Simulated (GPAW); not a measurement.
# Band structure of BaS

BaS, cubic, space group Fm3̄m (No. 225), with a = 6.388 Å. The plot shows bands taken from a PBEsol calculation by GPAW (a plane-wave cutoff of 420 eV and 8 × 8 × 8 k-points). Zero is the top of the valence band.

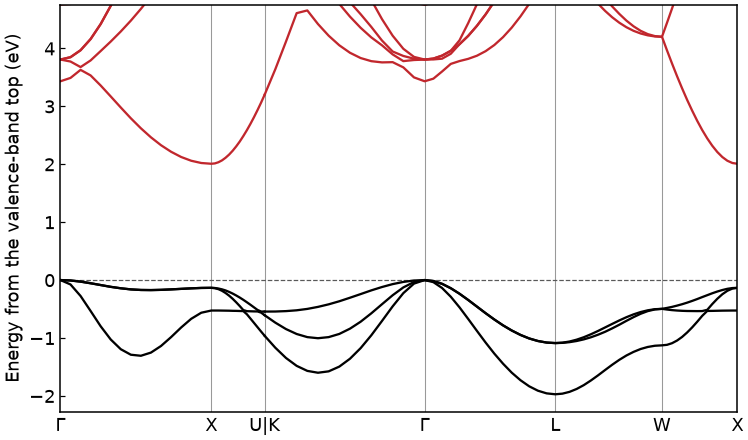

On the lines shown, the highest filled state is at Γ, the lowest empty one at X. The gap between them is 2.01 eV and indirect; the smallest vertical gap is 2.14 eV, at X. The uppermost set of filled bands, three in number, spans 2.0 eV on these lines. Gaps from PBEsol tend to fall short of measured ones, often by a third or more. Spin–orbit coupling isn't included.

Run time: 19 s on 4 MPI ranks of Intel Xeon at 2.60GHz (Ice Lake), shared host (GPAW, SCF and bands, PBEsol, BaS, 2 atoms, k-mesh 8×8×8, cutoff 420 eV, dense mesh 12×12×12).
